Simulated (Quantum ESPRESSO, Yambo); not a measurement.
# CdTe (F-43m): Bethe-Salpeter spectra with Yambo, part 2 of 3

Aim: the absorption spectrum of CdTe (F-43m) with electron-hole interaction, and what each part of the kernel does.

Quantum ESPRESSO 7.5 and Yambo 5.3.0; PBE and many-body steps on it, plane waves. Known limits of the many-body steps: not at the basis limit; no spin-orbit coupling; coarse k mesh; bindings not settled in the k mesh.

So far. Step 4 (Screening and self-energy, 4×4×4 mesh, 305 bands …): The gap on the mesh goes from 0.77 eV to 1.56 eV, a correction of +0.79 eV. Step 5 (Excitons): The lowest state lies at 1.475 eV, 0.084 eV under the direct gap.

### 6. Triplet (no exchange term)

Level of this step: Bethe-Salpeter equation on PBE with a scissors shift, plane waves, norm-conserving pseudopotentials (Yambo).

Contents of bse4.in:

```
optics
bss
bse
em1s
dipoles
rim_cut
RandQpts= 1000000
RandGvec= 1 RL
Chimod= "HARTREE"
BSKmod= "SEX"
BSEmod= "resonant"
BSSmod= "d"
BSENGexx= 1 RL
BSENGBlk= 6 Ry
% BSEQptR
 1 | 1 |
%
% BSEBands
 20 | 27 |
%
% BEnRange
 0 | 5 | eV
%
% BDmRange
 0.1 | 0.1 | eV
%
BEnSteps= 101
% BLongDir
 1 | 0 | 0 |
%
% BndsRnXs
 1 | 153 |
%
NGsBlkXs= 6 Ry
% LongDrXs
 1 | 1 | 1 |
%
% KfnQP_E
 0.789 | 1.0 | 1.0 |
%
WRbsWF
```

Started as:

```sh
$ OMP_NUM_THREADS=1 mpirun -n 4 yambo -F bse4.in -J bse4,bse3_W -C bse4 > bse4.log
```

Log:

```text
 Yambo, version 5.3.0

 [02] CORE Variables Setup
 =========================

  [... cell, symmetries and grids as in the set-up ...]

  [02.05] Energies & Occupations
  ==============================

  [X] === General ===
  [X] Electronic Temperature                        :  0.000000  0.000000 [eV K]
  [X] Bosonic    Temperature                        :  0.000000  0.000000 [eV K]
  [X] Finite Temperature mode                       : no
  [X] El. density                                   :  0.64683E+24 [cm-3]
  [X] Fermi Level                                   :  8.269562 [eV]

  [X] === Gaps and Widths ===
  [X] Conduction Band Min                           :  0.770493 [eV]
  [X] Valence Band Max                              :  0.000000 [eV]
  [X] Filled Bands                                  :  22
  [X] Empty Bands                                   :   23  305
  [X] Direct Gap                                    :  0.770493 [eV]
  [X] Direct Gap localized at k                     :  1
  [X] Indirect Gap                                  :  0.770493 [eV]
  [X] Indirect Gap between kpts                     :  1  1
  [X] Last valence band width                       :  2.192418 [eV]
  [X] 1st conduction band width                     :  3.488558 [eV]

 [03] Transferred momenta grid and indexing
 ==========================================

 IBZ Q-points                                      :   8
 BZ  Q-points                                      :   64

 K/Q-points units:
 rlu = crystal or reduced units; cc = cartesian coordinates; iku = interal k-units

 Q [1]          [rlu]:  0.000000  0.000000  0.000000
 Q [2]          [rlu]: -0.71308E-17 -0.71308E-17  0.25000
 Q [3]          [rlu]:  0.14262E-16  0.14262E-16 -0.50000
[...]
[K+QP] === Gaps and Widths ===
  [K+QP] Conduction Band Min                        :  1.559493 [eV]
  [K+QP] Valence Band Max                           :  0.000000 [eV]
  [K+QP] Filled Bands                               :  22
  [K+QP] Empty Bands                                :   23  305
  [K+QP] Direct Gap                                 :  1.559493 [eV]
  [K+QP] Direct Gap localized at k                  :  1
  [K+QP] Indirect Gap                               :  1.559493 [eV]
  [K+QP] Indirect Gap between kpts                  :  1  1
  [K+QP] Last valence band width                    :  2.192418 [eV]
  [K+QP] 1st conduction band width                  :  3.488558 [eV]

  [coarse-grid] Minimum Bare Gap        [ev]:  0.770493
  [coarse-grid] Minimum Gap Correction  [ev]:  0.789000

  Eqp @ K [1]
  -158.7255 -108.7520 -108.7520 -108.7520 -102.1750  -63.2298  -63.2298  -63.2298
  -36.02678 -36.02678 -36.02678 -36.01889 -36.01889 -11.17550  -8.28099  -8.28099
   -8.2810      -8.0207      -8.0207     -0.16144E-08 -0.37043E-09   0.0000       1.5595       5.4091
[...]
Eqp @ K [2]
[...]
Eqp @ K [3]
[...]
Eqp @ K [4]
[...]
Eqp @ K [5]
[...]
[... 2 further k-points ...]
  Eqp @ K [8]
[...]
15.85516  15.99213  16.85037  17.78780  18.01950  19.72613  20.53112  21.02452
   21.42332  21.97111  22.46804  22.53121  23.00057  23.98766  27.29459  27.41713

 [06] Dipoles
 ============

  [06.01] Setup: observables and procedures
  =========================================

  [WARNING] [r,Vnl^pseudo] included in position and velocity dipoles.

  [WARNING] In case H contains other non local terms, these are neglected

 [07] Static Dielectric Matrix
 =============================

    [08.01.05.02] Main kernel loop
    ==============================

    [08.01.05.03] Wave-Function Phases
    ==================================

    [BSE] WF phases found       :  54.10156 [o/o]

   [08.01.06] BSE solver(s) @q1
   ============================

   [08.01.07] Diago Solver @q1
   ===========================

 [11] Game Over & Game summary
```

The lowest triplet lies at 1.460 eV; without spin-orbit coupling triplets are dark, so no spectrum is read.

### 7. Beyond Tamm-Dancoff

bse5.in, as its differences from bse4.in of step 6:

```diff
@@ -10,5 +10,5 @@
 BSKmod= "SEX"
-BSEmod= "resonant"
+BSEmod= "coupling"
 BSSmod= "d"
-BSENGexx= 1 RL
+BSENGexx= 30 Ry
 BSENGBlk= 6 Ry
```

Started as:

```sh
$ OMP_NUM_THREADS=1 mpirun -n 4 yambo -F bse5.in -J bse5,bse3_W -C bse5 > bse5.log
```

Log:

```text
 Yambo, version 5.3.0

 [02] CORE Variables Setup
 =========================

  [... cell, symmetries and grids as in the set-up ...]

  [02.05] Energies & Occupations
  ==============================

  [X] === General ===
  [X] Electronic Temperature                        :  0.000000  0.000000 [eV K]
  [X] Bosonic    Temperature                        :  0.000000  0.000000 [eV K]
  [X] Finite Temperature mode                       : no
  [X] El. density                                   :  0.64683E+24 [cm-3]
  [X] Fermi Level                                   :  8.269562 [eV]

  [X] === Gaps and Widths ===
  [X] Conduction Band Min                           :  0.770493 [eV]
  [X] Valence Band Max                              :  0.000000 [eV]
  [X] Filled Bands                                  :  22
  [X] Empty Bands                                   :   23  305
  [X] Direct Gap                                    :  0.770493 [eV]
  [X] Direct Gap localized at k                     :  1
  [X] Indirect Gap                                  :  0.770493 [eV]
  [X] Indirect Gap between kpts                     :  1  1
  [X] Last valence band width                       :  2.192418 [eV]
  [X] 1st conduction band width                     :  3.488558 [eV]

 [03] Transferred momenta grid and indexing
 ==========================================

 IBZ Q-points                                      :   8
 BZ  Q-points                                      :   64

 K/Q-points units:
 rlu = crystal or reduced units; cc = cartesian coordinates; iku = interal k-units

 Q [1]          [rlu]:  0.000000  0.000000  0.000000
 Q [2]          [rlu]: -0.71308E-17 -0.71308E-17  0.25000
 Q [3]          [rlu]:  0.14262E-16  0.14262E-16 -0.50000
[...]
[K+QP] Valence Band Max                           :  0.000000 [eV]
  [K+QP] Filled Bands                               :  22
  [K+QP] Empty Bands                                :   23  305
  [K+QP] Direct Gap                                 :  1.559493 [eV]
  [K+QP] Direct Gap localized at k                  :  1
  [K+QP] Indirect Gap                               :  1.559493 [eV]
  [K+QP] Indirect Gap between kpts                  :  1  1
  [K+QP] Last valence band width                    :  2.192418 [eV]
  [K+QP] 1st conduction band width                  :  3.488558 [eV]

  [coarse-grid] Minimum Bare Gap        [ev]:  0.770493
  [coarse-grid] Minimum Gap Correction  [ev]:  0.789000

  Eqp @ K [1]
  -158.7255 -108.7520 -108.7520 -108.7520 -102.1750  -63.2298  -63.2298  -63.2298
  -36.02678 -36.02678 -36.02678 -36.01889 -36.01889 -11.17550  -8.28099  -8.28099
   -8.2810      -8.0207      -8.0207     -0.16144E-08 -0.37043E-09   0.0000       1.5595       5.4091
[...]
Eqp @ K [2]
[...]
Eqp @ K [3]
[...]
Eqp @ K [4]
[...]
Eqp @ K [5]
[...]
[... 2 further k-points ...]
  Eqp @ K [8]
[...]
15.85516  15.99213  16.85037  17.78780  18.01950  19.72613  20.53112  21.02452
   21.42332  21.97111  22.46804  22.53121  23.00057  23.98766  27.29459  27.41713

 [06] Dipoles
 ============

  [06.01] Setup: observables and procedures
  =========================================

  [WARNING] [r,Vnl^pseudo] included in position and velocity dipoles.

  [WARNING] In case H contains other non local terms, these are neglected

 [07] Static Dielectric Matrix
 =============================

    [08.01.05.02] Main kernel loop
    ==============================

    [08.01.05.03] Wave-Function Phases
    ==================================

    [BSE] WF phases found       :  54.10156 [o/o]

   [08.01.06] BSE solver(s) @q1
   ============================

   [08.01.07] Diago Solver @q1
   ===========================

   [WARNING] Parallel non-herm diag not yet implemented. Switching to LK

 [11] Game Over & Game summary
```

This step gave:

```
transitions in the window                                      : 960
direct gap of the transition levels                            : 1.559 eV
lowest state                                                   : 1.474 eV
first strong exciton (over a fiftieth of the strongest listed) : 1.474 eV
binding of the lowest state below the direct gap               : 0.08503 eV
Coulomb term of one mesh cell                                  : 0.1007 eV
```

The binding is 0.84 times the screened Coulomb term of one mesh cell (0.10 eV), so it is not shown settled.

The lowest state lies at 1.474 eV, 0.085 eV under the direct gap.

The ε₂ has structure finer than the step of the table below, so its rows give means over 0.25 eV, whole bins alone (the curve runs from 0 to 5 eV). Peaks (eV: height): BSE 1.450: 68.0, 3.050: 53.0, 4.600: 32.1; no electron-hole interaction 1.550: 61.9, 3.200: 40.6, 4.750: 24.4.

Field along x; broadening 0.1 eV; transition window only. Limits: finite bands, cutoff and mesh; no spin-orbit coupling; exciton not shown settled in the k mesh. ε₂ against photon energy; means over each step:

| photon energy (eV) | BSE | no electron-hole interaction |
| --- | --- | --- |
| 0.25 | 0.267 | 0.197 |
| 0.50 | 0.636 | 0.459 |
| 0.75 | 1.34 | 0.921 |
| 1.00 | 3.33 | 2.05 |
| 1.25 | 15.4 | 7.03 |
| 1.50 | 49.9 | 40.3 |
| 1.75 | 10.5 | 18.0 |
| 2.00 | 3.22 | 3.70 |
| 2.25 | 2.18 | 1.90 |
| 2.50 | 2.80 | 1.74 |
| 2.75 | 8.13 | 2.79 |
| 3.00 | 38.1 | 10.5 |
| 3.25 | 15.7 | 32.9 |
| 3.50 | 4.70 | 14.1 |
| 3.75 | 2.07 | 3.30 |
| 4.00 | 1.92 | 1.96 |
| 4.25 | 3.61 | 2.20 |
| 4.50 | 18.1 | 5.43 |
| 4.75 | 18.5 | 19.6 |

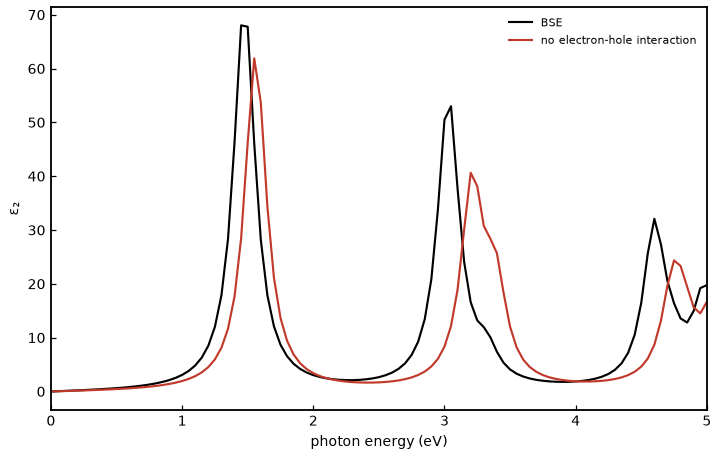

ε₂, plotted against photon energy.

### 8. Finite momentum (q 2)

bse6.in, as its differences from bse5.in of step 7:

```diff
@@ -10,3 +10,3 @@
 BSKmod= "SEX"
-BSEmod= "coupling"
+BSEmod= "resonant"
 BSSmod= "d"
@@ -15,3 +15,3 @@
 % BSEQptR
- 1 | 1 |
+ 2 | 2 |
 %
```

Started as:

```sh
$ OMP_NUM_THREADS=1 mpirun -n 4 yambo -F bse6.in -J bse6,bse3_W -C bse6 > bse6.log
```

Log:

```text
 Yambo, version 5.3.0

 [02] CORE Variables Setup
 =========================

  [... cell, symmetries and grids as in the set-up ...]

  [02.05] Energies & Occupations
  ==============================

  [X] === General ===
  [X] Electronic Temperature                        :  0.000000  0.000000 [eV K]
  [X] Bosonic    Temperature                        :  0.000000  0.000000 [eV K]
  [X] Finite Temperature mode                       : no
  [X] El. density                                   :  0.64683E+24 [cm-3]
[...]
[06] Dipoles
 ============

  [06.01] Setup: observables and procedures
  =========================================

  [WARNING] [r,Vnl^pseudo] included in position and velocity dipoles.

  [WARNING] In case H contains other non local terms, these are neglected

 [07] Static Dielectric Matrix
 =============================

    [08.01.05.02] Main kernel loop
    ==============================

    [08.01.05.03] Wave-Function Phases
    ==================================

    [BSE] WF phases found       :  54.10156 [o/o]

   [08.01.06] BSE solver(s) @q2
   ============================

   [08.01.07] Diago Solver @q2
   ===========================

 [11] Game Over & Game summary
```

This step gave:

| Property | Result |
| --- | --- |
| transitions in the window | 960 |
| lowest state | 1.903 eV |
| first strong exciton (over a fiftieth of the strongest listed) | 2.716 eV |

The lowest state lies at 1.903 eV.

The ε₂ has structure finer than the step of the table below, so its rows give means over 0.25 eV, whole bins alone (the curve runs from 0 to 5 eV). Peaks (eV: height): BSE 3.750: 5.75, 4.450: 9.84; no electron-hole interaction 4.600: 6.29.

Longitudinal response along q; broadening 0.1 eV; transition window only; momentum transfer q number 2. Limits: finite bands, cutoff and mesh; no spin-orbit coupling; exciton not shown settled in the k mesh. Table of ε₂ by photon energy; means over each step:

| photon energy (eV) | BSE | no electron-hole interaction |
| --- | --- | --- |
| 0.25 | 0.0355 | 0.0293 |
| 0.50 | 0.0395 | 0.0322 |
| 0.75 | 0.0443 | 0.0356 |
| 1.00 | 0.0502 | 0.0396 |
| 1.25 | 0.0575 | 0.0445 |
| 1.50 | 0.0669 | 0.0506 |
| 1.75 | 0.0795 | 0.0583 |
| 2.00 | 0.0978 | 0.0688 |
| 2.25 | 0.130 | 0.0851 |
| 2.50 | 0.238 | 0.125 |
| 2.75 | 0.483 | 0.285 |
| 3.00 | 0.321 | 0.204 |
| 3.25 | 0.457 | 0.221 |
| 3.50 | 1.17 | 0.373 |
| 3.75 | 4.40 | 1.27 |
| 4.00 | 4.33 | 1.95 |
| 4.25 | 6.92 | 3.19 |
| 4.50 | 7.76 | 4.82 |
| 4.75 | 4.02 | 4.56 |

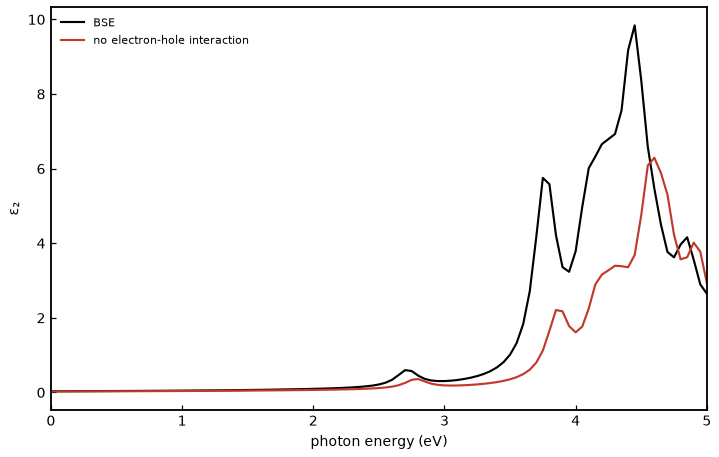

ε₂ against photon energy.

### 9. Finite momentum (q 3)

bse7.in, as its differences from bse6.in of step 8:

```diff
@@ -15,3 +15,3 @@
 % BSEQptR
- 2 | 2 |
+ 3 | 3 |
 %
```

Started as:

```sh
$ OMP_NUM_THREADS=1 mpirun -n 4 yambo -F bse7.in -J bse7,bse3_W -C bse7 > bse7.log
```

Log:

```text
 Yambo, version 5.3.0

 [02] CORE Variables Setup
 =========================

  [... cell, symmetries and grids as in the set-up ...]

  [02.05] Energies & Occupations
  ==============================

  [X] === General ===
  [X] Electronic Temperature                        :  0.000000  0.000000 [eV K]
  [X] Bosonic    Temperature                        :  0.000000  0.000000 [eV K]
  [X] Finite Temperature mode                       : no
  [X] El. density                                   :  0.64683E+24 [cm-3]
[...]
[06] Dipoles
 ============

  [06.01] Setup: observables and procedures
  =========================================

  [WARNING] [r,Vnl^pseudo] included in position and velocity dipoles.

  [WARNING] In case H contains other non local terms, these are neglected

 [07] Static Dielectric Matrix
 =============================

    [08.01.05.02] Main kernel loop
    ==============================

    [08.01.05.03] Wave-Function Phases
    ==================================

    [BSE] WF phases found       :  54.10156 [o/o]

   [08.01.06] BSE solver(s) @q3
   ============================

   [08.01.07] Diago Solver @q3
   ===========================

 [11] Game Over & Game summary
```

Numbers from this step:

| Item | Value |
| --- | --- |
| transitions in the window | 960 |
| lowest state | 2.248 eV |
| first strong exciton (over a fiftieth of the strongest listed) | 2.545 eV |

The lowest state lies at 2.248 eV.

### 10. RPA with local fields (no direct term)

Contents of bse8.in:

```
optics
bss
bse
em1s
dipoles
rim_cut
RandQpts= 1000000
RandGvec= 1 RL
Chimod= "HARTREE"
BSKmod= "HARTREE"
BSEmod= "resonant"
BSSmod= "h"
BSENGexx= 30 Ry
BSENGBlk= 6 Ry
% BSEQptR
 1 | 1 |
%
% BSEBands
 20 | 27 |
%
% BEnRange
 0 | 7 | eV
%
% BDmRange
 0.1 | 0.1 | eV
%
BEnSteps= 141
% BLongDir
 1 | 0 | 0 |
%
% BndsRnXs
 1 | 153 |
%
NGsBlkXs= 6 Ry
% LongDrXs
 1 | 1 | 1 |
%
% KfnQP_E
 0.789 | 1.0 | 1.0 |
%
BSHayTrs= -0.02
```

Started as:

```sh
$ OMP_NUM_THREADS=1 mpirun -n 4 yambo -F bse8.in -J bse8,bse3_W -C bse8 > bse8.log
```

Log:

```text
 Yambo, version 5.3.0

 [02] CORE Variables Setup
 =========================

  [... cell, symmetries and grids as in the set-up ...]

  [02.05] Energies & Occupations
  ==============================

  [X] === General ===
  [X] Electronic Temperature                        :  0.000000  0.000000 [eV K]
  [X] Bosonic    Temperature                        :  0.000000  0.000000 [eV K]
  [X] Finite Temperature mode                       : no
  [X] El. density                                   :  0.64683E+24 [cm-3]
[...]
[BSE] Exchange components :  1291

   [08.01.06] Main kernel loop
   ===========================

  [08.02] BSE solver(s) @q1
  =========================

  [08.03] Haydock Solver in the optics basis @q1 using the hermitian scheme
  =========================================================================

  Accuracy (requested)      : -0.020000 [o/o]

  [WARNING] [EPS_extend] Possible inaccuracy in the EPS prolungation

  [WARNING] [EPS_extend] Possible inaccuracy in the EPS prolungation

  [WARNING] [EPS_extend] Possible inaccuracy in the EPS prolungation

  [WARNING] [EPS_extend] Possible inaccuracy in the EPS prolungation
  Iterations                :   44

 [11] Game Over & Game summary
```

Numbers from this step:

| Property | Result |
| --- | --- |
| transitions in the window | 960 |
| direct gap of the transition levels | 1.559 eV |

The ε₂ has structure finer than the step of the table below, so its rows give means over 0.25 eV, whole bins alone (the curve runs from 0 to 7 eV). Peaks (eV: height): BSE 1.550: 60.0, 3.250: 36.8, 5.250: 33.0; no electron-hole interaction 1.550: 62.0, 3.200: 40.7, 4.750: 24.4, 5.150: 39.4, 6.400: 12.9.

Field along x; broadening 0.1 eV; transition window only. Limits: finite bands, cutoff and mesh; no spin-orbit coupling. Table of ε₂ by photon energy; means over each step:

| photon energy (eV) | BSE | no electron-hole interaction |
| --- | --- | --- |
| 0.25 | 0.451 | 0.467 |
| 0.50 | 0.654 | 0.677 |
| 0.75 | 1.06 | 1.10 |
| 1.00 | 2.11 | 2.21 |
| 1.25 | 6.66 | 7.16 |
| 1.50 | 39.0 | 40.4 |
| 1.75 | 19.7 | 18.1 |
| 2.00 | 3.90 | 3.79 |
| 2.25 | 1.95 | 1.98 |
| 2.50 | 1.69 | 1.81 |
| 2.75 | 2.47 | 2.85 |
| 3.00 | 8.01 | 10.6 |
| 3.25 | 30.4 | 33.0 |
| 3.50 | 17.1 | 14.2 |
| 3.75 | 3.60 | 3.35 |
| 4.00 | 1.85 | 2.00 |
| 4.25 | 1.75 | 2.24 |
| 4.50 | 3.35 | 5.47 |
| 4.75 | 12.2 | 19.6 |
| 5.00 | 13.2 | 21.1 |
| 5.25 | 28.6 | 28.1 |
| 5.50 | 13.3 | 9.00 |
| 5.75 | 3.44 | 3.08 |
| 6.00 | 2.15 | 2.53 |
| 6.25 | 3.20 | 6.39 |
| 6.50 | 6.61 | 8.28 |
| 6.75 | 6.01 | 7.90 |

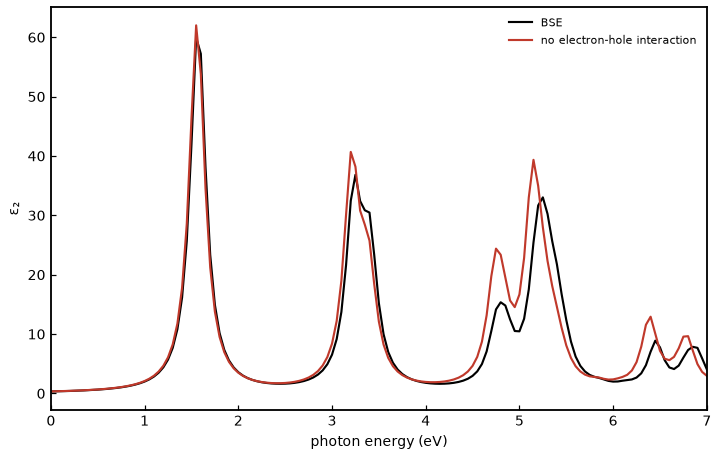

ε₂, plotted against photon energy.

[end of part 2 of 3]

[Paths, hosts, dates, memory and timing lines, banners, echoed tables and standing remarks are left out of the program output.]

[Logs are printed without paths, hosts, clocks, repeated set-up lines and the standing remarks that a program may print on its own settings, such as how far it seeks lower states.]

[Runs of the session that timed out or met a known fault of the program may be left out.]

[Hosts, paths, dates, database ids (printed as entryN), source tags and the programs' standing remarks are cut or masked in the printed files.]
